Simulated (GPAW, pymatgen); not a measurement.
# Which functional gets the lattice constants of ZrC right?

ZrC in the cubic space group Fm3̄m; a = 4.700 Å, as measured (doi:10.1016/j.jssc.2012.04.047). The cell and the atoms were relaxed at zero pressure with three functionals in GPAW.

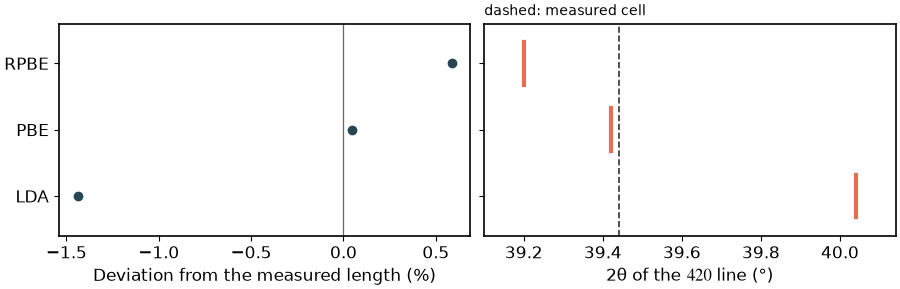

PBE comes closest to the measured volume (+0.1 %); LDA gives the smallest cell (−4.3 %) and RPBE the largest (+1.8 %). In a powder pattern that matters: with Mo Kα₁ radiation (0.7093 Å) the (420) line stands at 39.44° for the measured cell and between 39.20° and 40.04° for the computed ones, a smaller cell giving the larger angle. The computed cells leave out thermal expansion and zero-point motion, which usually make a real cell slightly larger; it was measured at 298 K.

| functional | a (Å) | volume (%) |
| --- | --- | --- |
| measured | 4.700 |  |
| LDA | 4.633 | −4.3 |
| PBE | 4.703 | +0.1 |
| RPBE | 4.728 | +1.8 |

Measured cost of the runs behind these results (ZrC), on shared hosts:

| program | run | level | atoms | k-mesh | cutoff | hardware | wall time |
| --- | --- | --- | --- | --- | --- | --- | --- |
| pymatgen | X-ray powder pattern | – | – | – | – | 4 threads of Arm Neoverse V1 | 2.5 s |
| GPAW | relaxation | LDA | 2 | 12×12×12 | 700 eV | 4 MPI ranks of Arm Neoverse V1 | 25 s |
| GPAW | relaxation | PBE | 2 | 12×12×12 | 700 eV | 4 MPI ranks of Arm Neoverse V1 | 22 s |
| GPAW | relaxation | RPBE | 2 | 12×12×12 | 700 eV | 4 MPI ranks of Arm Neoverse V1 | 25 s |
